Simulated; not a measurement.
**Geometry relaxation of H₂O₂**

The run: geometry relaxation of H₂O₂. Method and program: RKS PBE0-D4/def2-TZVP.

Figures and captions count atoms from 1; the log counts them from 0 in places.

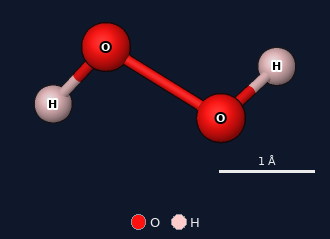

Fig. 1: The input geometry (ball-and-stick view, seen on its broad side). Bond lengths as drawn: H–O 0.96 to 0.97 Å and O–O 1.42 Å.

## Input file
```yaml
crystal:
  periodic: [false, false, false]
  atoms:
    - {symbol: O, position_ang: [0.131641, -0.601398, 1.724907]}
    - {symbol: O, position_ang: [0.467506, 0.753816, 1.440270]}
    - {symbol: H, position_ang: [-0.274808, -0.867299, 0.881271]}
    - {symbol: H, position_ang: [-0.141382, 1.225118, 2.021827]}
basis:
  gaussian: {orbitals: def2-TZVP}
hamiltonian: {xc: pbe0, dispersion: d4}
relax: {f_tol: 0.005, max_steps: 200}
```

Launch command:
```bash
dft run in.yaml --threads 4 --pin off --events-out ev --progress --plain --max-ram 9574MiB
```

## Output
```
Functional definition: PBE0
  name "PBE0"
  cite "Adamo & Barone, J. Chem. Phys. 110, 6158 (1999) doi:10.1063/1.478522"
  cite "Perdew, Burke & Ernzerhof, Phys. Rev. Lett. 77, 3865 (1996) doi:10.1103/PhysRevLett.77.3865"
  parent pbe
  parameter a = 0.25
  parameter kappa = 0.804
  parameter beta = 0.06672455060314922
  exchange = (1 - a)*pbe_x(kappa = kappa, mu = beta*pi^2/3) + a*exact_x
  correlation = pbe_c(beta = beta)
390 factors; their error is unknown
mean field evaluation 1: about -4119.0660 eV, gradient 3.7e1 eV
mean field evaluation 2: about -4118.2180 eV, gradient 4.4e1 eV
mean field evaluation 4: about -4121.2884 eV, gradient 3.1e-1 eV
mean field evaluation 8: about -4121.2935 eV, gradient 6.4e-3 eV
mean field -4121.29349786 eV, -151.4547425333 hartree, gradient 1.9e-5 eV, S^2 0.000000; 0 other end points of the search recorded, 0 dependent functions left out
the calculation of the forces begins
reference -4121.29351349 eV, -151.4547431076 hartree; 9, 9 occupied and 65, 65 virtual orbitals, 390 factors
relax step   1: F+E_penalty+E_count = -4121.30822704 eV  Δ(F+E_penalty+E_count) = +0.000e0 eV  max|allowed force component| = 4.027e-1 eV/Å  Δτ_max = 0.0000 Å  (23 SCF iters, accepted)
these checks for a lower state are left out or cut short: starts, cluster_reference, orbital_swaps, neighbouring_geometries, increment
390 factors; their error is unknown
mean field evaluation 16: about -4121.2906 eV, gradient 8.7e-4 eV
mean field -4121.29548811 eV, -151.4548156736 hartree, gradient 1.7e-5 eV, S^2 0.000000; 0 other end points of the search recorded, 0 dependent functions left out
the calculation of the forces begins
reference -4121.29550367 eV, -151.4548162456 hartree; 9, 9 occupied and 65, 65 virtual orbitals, 390 factors
relax step   2: F+E_penalty+E_count = -4121.31021010 eV  Δ(F+E_penalty+E_count) = -1.983e-3 eV  max|allowed force component| = 9.933e-2 eV/Å  Δτ_max = 0.0054 Å  (29 SCF iters, accepted)
these checks for a lower state are left out or cut short: starts, cluster_reference, orbital_swaps, neighbouring_geometries, increment
390 factors; their error is unknown
mean field -4121.29555813 eV, -151.4548182468 hartree, gradient 1.7e-5 eV, S^2 0.000000; 0 other end points of the search recorded, 0 dependent functions left out
the calculation of the forces begins
reference -4121.29557366 eV, -151.4548188175 hartree; 9, 9 occupied and 65, 65 virtual orbitals, 390 factors
relax step   3: F+E_penalty+E_count = -4121.31027709 eV  Δ(F+E_penalty+E_count) = -6.700e-5 eV  max|allowed force component| = 6.090e-2 eV/Å  Δτ_max = 0.0059 Å  (29 SCF iters, accepted)
these checks for a lower state are left out or cut short: starts, cluster_reference, orbital_swaps, neighbouring_geometries, increment
390 factors; their error is unknown
mean field evaluation 32: about -4121.2957 eV, gradient 9.3e-5 eV
mean field -4121.29567805 eV, -151.4548226539 hartree, gradient 1.7e-5 eV, S^2 0.000000; 0 other end points of the search recorded, 0 dependent functions left out
the calculation of the forces begins
reference -4121.29569358 eV, -151.4548232247 hartree; 9, 9 occupied and 65, 65 virtual orbitals, 390 factors
relax step   4: F+E_penalty+E_count = -4121.31039624 eV  Δ(F+E_penalty+E_count) = -1.191e-4 eV  max|allowed force component| = 4.577e-3 eV/Å  Δτ_max = 0.0025 Å  (30 SCF iters, accepted)
```

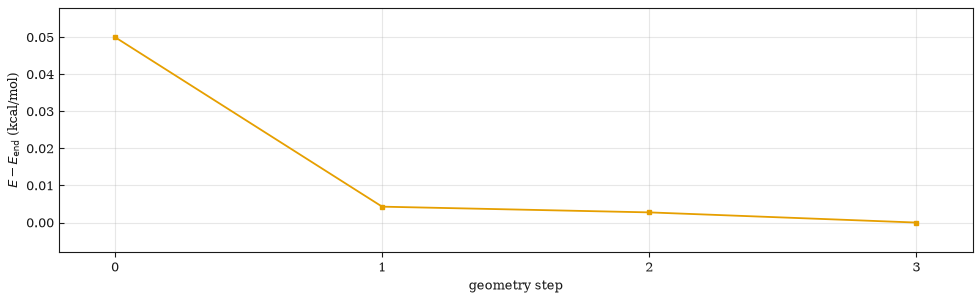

Fig. 2: Progress of the relaxation, step by step (the first geometry is step 0 here and step 1 in the log). O1 moves most after the best rigid fit: 0.010 Å. Largest moves by element: O 0.010 Å, H 0.009 Å. Among the contacts that change: O1–H3 0.973 → 0.965 Å. The energy falls by 0.05 kcal/mol in 3 geometry steps. Largest force component: 0.4 eV/Å at the start, 0.0046 eV/Å at the end. (Atoms are counted from 1 in the order of the input.)

```
390 factors; their error is unknown
mean field -4121.29567805 eV, -151.4548226539 hartree, gradient 1.8e-5 eV, S^2 0.000000; 1 other end points of the search recorded, 0 dependent functions left out
the calculation of the forces begins
reference -4121.29569358 eV, -151.4548232247 hartree; 9, 9 occupied and 65, 65 virtual orbitals, 390 factors
Total energy: -4121.31041177 eV, -151.4553641081 hartree
Atom 0 at     0.122902    -0.598768     1.721679 Å, force    -0.000480    -0.004577     0.002780 eV/Å
Atom 1 at     0.463909     0.755609     1.436291 Å, force    -0.000766     0.000447    -0.002675 eV/Å
Atom 2 at    -0.267580    -0.872662     0.882938 Å, force     0.001189     0.002600    -0.000940 eV/Å
Atom 3 at    -0.136274     1.226058     2.027367 Å, force     0.000057     0.001530     0.000835 eV/Å
Dipole moment:    -0.369915     0.073481    -0.092526 e Å
```

## Trajectory as extended XYZ (Å, eV, eV/Å), 4 frames, from step=1 to step=4
```
4
Properties=species:S:1:pos:R:3:forces:R:3 step=1 energy=-4121.30823
O     0.1316   -0.6014    1.7249   -0.2012  -0.0974  -0.4027
O     0.4675    0.7538    1.4403    0.0250   0.0428   0.0119
H    -0.2748   -0.8673    0.8813    0.1742   0.0615   0.3804
H    -0.1414    1.2251    2.0218    0.0020  -0.0069   0.0104
4
Properties=species:S:1:pos:R:3:forces:R:3 step=2 energy=-4121.31021
O     0.1272   -0.6004    1.7219   -0.0548  -0.0147  -0.0993
O     0.4662    0.7550    1.4389    0.0055   0.0048  -0.0039
H    -0.2713   -0.8702    0.8831    0.0483   0.0203   0.0977
H    -0.1392    1.2259    2.0244    0.0011  -0.0105   0.0055
4
Properties=species:S:1:pos:R:3:forces:R:3 step=3 energy=-4121.31028
O     0.1224   -0.5971    1.7225   -0.0125  -0.0609  -0.0423
O     0.4646    0.7558    1.4354   -0.0113   0.0201   0.0135
H    -0.2675   -0.8720    0.8830    0.0155   0.0058   0.0337
H    -0.1365    1.2235    2.0273    0.0083   0.0350  -0.0049
4
Properties=species:S:1:pos:R:3:forces:R:3 step=4 energy=-4121.31040
O     0.1229   -0.5988    1.7217   -0.0005  -0.0046   0.0028
O     0.4639    0.7556    1.4363   -0.0008   0.0004  -0.0027
H    -0.2676   -0.8727    0.8829    0.0012   0.0026  -0.0009
H    -0.1363    1.2261    2.0274    0.0001   0.0015   0.0008
```

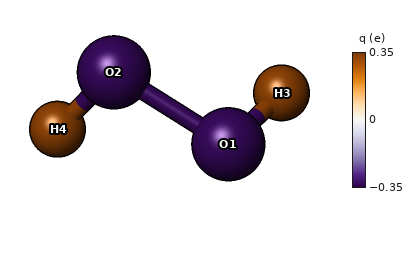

Fig. 3: Mulliken charges, as the colour of each atom (ball-and-stick view, seen on its broad side; atoms are numbered from 1 in the order of the input; Mulliken charges depend strongly on the basis). By element: O −0.33 and H +0.33 e.

## Summary

| quantity | value |
| --- | --- |
| outcome | converged |
| total energy | −4121.3104 eV |
| mean-field energy | −4121.2957 eV |
| dispersion energy | −0.0147 eV |
| SCF solution under orbital rotations | stable |
| largest force (length of the vector) at the end | 0.005 eV/Å |
| dipole moment | 1.87 D |
| hardware | 4 threads of Arm Neoverse V1, 23 GiB of memory available, shared host |
| wall time | 2.4 s (CPU time 4.6 s) |
| peak memory | 0.42 GiB |
